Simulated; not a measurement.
# Single-point calculation of Al$_{2}$H (charge −1)

The run: single-point calculation of Al$_{2}$H, charge −1, multiplicity 3. Method and program: UKS PBE0-D4/def2-TZVPD.

The geometry comes from this level: PBE-D4/def2-TZVPD.

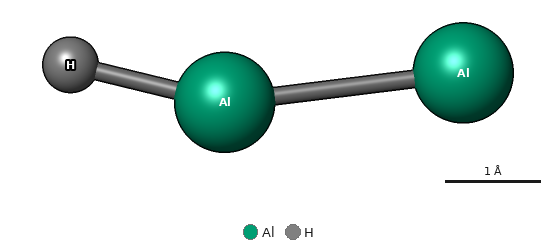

Figure 1. The structure as given in the input (ball-and-stick view, seen at a tilt). Sticks mark near contacts. Bond lengths as drawn: Al–Al 2.54 Å and Al–H 1.67 Å.

Input
```yaml
crystal:
  periodic: [false, false, false]
  atoms:
    - {symbol: Al, position_ang: [-0.031564, -0.167054, -0.349279]}
    - {symbol: Al, position_ang: [1.461651, 0.981095, 1.348584]}
    - {symbol: H, position_ang: [-1.430097, -0.814040, -0.999315]}
basis:
  gaussian: {orbitals: def2-TZVPD, initial_orbitals: start.molden}
total_charge: -1
magnetization: {spin_polarized: true, initial_magnetization: 2}
hamiltonian: {xc: pbe0, dispersion: d4}
output: {orbitals: {seedname: orbitals}}
```

Machine: 4 threads of Arm Neoverse V2, 23 GiB of memory available, shared host.

Launch command:
```bash
dft run in.yaml --threads 4 --pin off --events-out ev --progress --plain --max-ram 3916MiB
```

The program's output
```
Functional definition: PBE0
  name "PBE0"
  cite "Adamo & Barone, J. Chem. Phys. 110, 6158 (1999) doi:10.1063/1.478522"
  cite "Perdew, Burke & Ernzerhof, Phys. Rev. Lett. 77, 3865 (1996) doi:10.1103/PhysRevLett.77.3865"
  parent pbe
  parameter a = 0.25
  parameter kappa = 0.804
  parameter beta = 0.06672455060314922
  exchange = (1 - a)*pbe_x(kappa = kappa, mu = beta*pi^2/3) + a*exact_x
  correlation = pbe_c(beta = beta)
639 factors; their error is unknown
mean field evaluation 1: about -13203.0338 eV, gradient 6.1e0 eV
mean field evaluation 2: about -13203.0882 eV, gradient 1.0e-1 eV
mean field evaluation 4: about -13203.1136 eV, gradient 3.4e-3 eV
mean field evaluation 8: about -13202.7516 eV, gradient 5.6e0 eV
mean field evaluation 16: about -13203.1136 eV, gradient 2.2e-2 eV
mean field evaluation 32: about -13202.9952 eV, gradient 1.2e0 eV
mean field -13203.11358906 eV, -485.2054750063 hartree, gradient 1.3e-5 eV, S^2 2.036988; 4 other end points of the search recorded, 0 dependent functions left out
reference -13203.11361840 eV, -485.2054760844 hartree; 15, 13 occupied and 80, 82 virtual orbitals, 639 factors
Total energy: -13203.18432216 eV, -485.2080743998 hartree
```

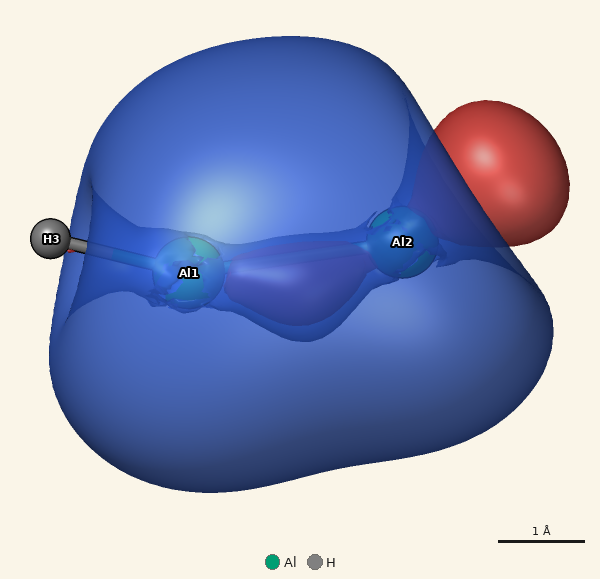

Figure 2. Isosurfaces of the spin density (α minus β) at +0.006 (blue) and −0.006 e/Å³ (red), seen face on. The unpaired spin (2 electrons) lies mostly on Al1 (about 1.1) and Al2 (about 0.8), in electrons by Hirshfeld's partition.

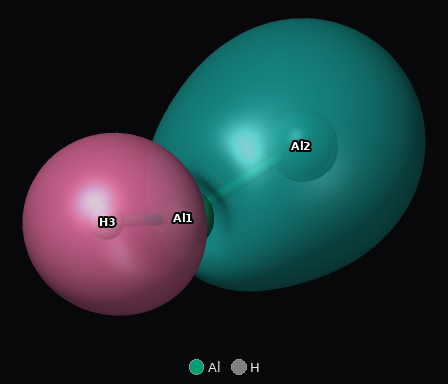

Figure 3. One frontier orbital at ±0.08 Å⁻³ᐟ² (teal and pink are the two phases), seen at an oblique angle. The HOMO−1 (β), at −3.79 eV. By Hirshfeld shares it lies mainly on Al2 (55 %), Al1 (25 %) and H3 (20 %); it is symmetric in the molecular plane (σ or in-plane lone-pair type).

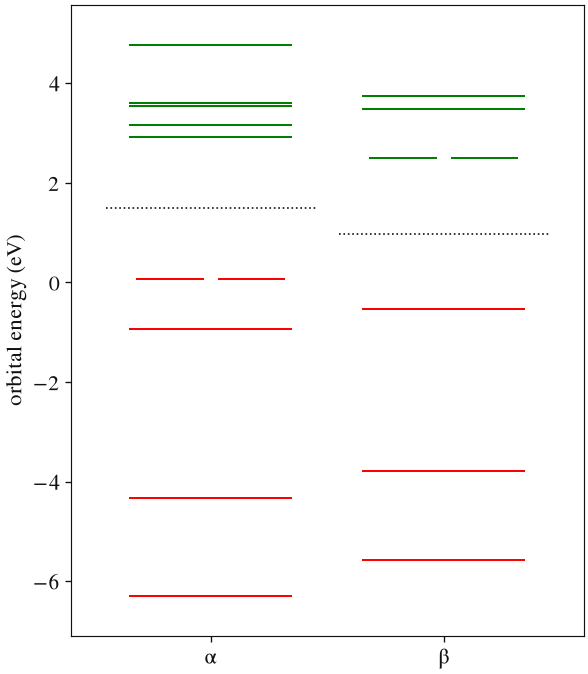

Figure 4. Orbital energies near the frontier for α and β spins; the dotted line parts filled from empty levels, and levels within 0.02 eV of each other stand side by side. α: highest filled 0.08 eV, lowest empty 2.92 eV, 2.84 eV apart; β: highest filled −0.53 eV, lowest empty 2.49 eV, 3.02 eV apart.

Summary

```tsv
quantity	value
outcome	converged
total energy	−13203.1843 eV
mean-field energy	−13203.1136 eV
dispersion energy	−0.0707 eV
⟨S²⟩	2.037
SCF solution under orbital rotations	stable
HOMO (either spin)	0.08 eV
LUMO (either spin)	2.49 eV
wall time	1.4 s (CPU time 4.8 s)
peak memory	0.17 GiB
```

Remarks

The highest filled orbital lies above zero: either the extra electron isn't bound at this level, or the self-interaction error of the functional lifts the level.
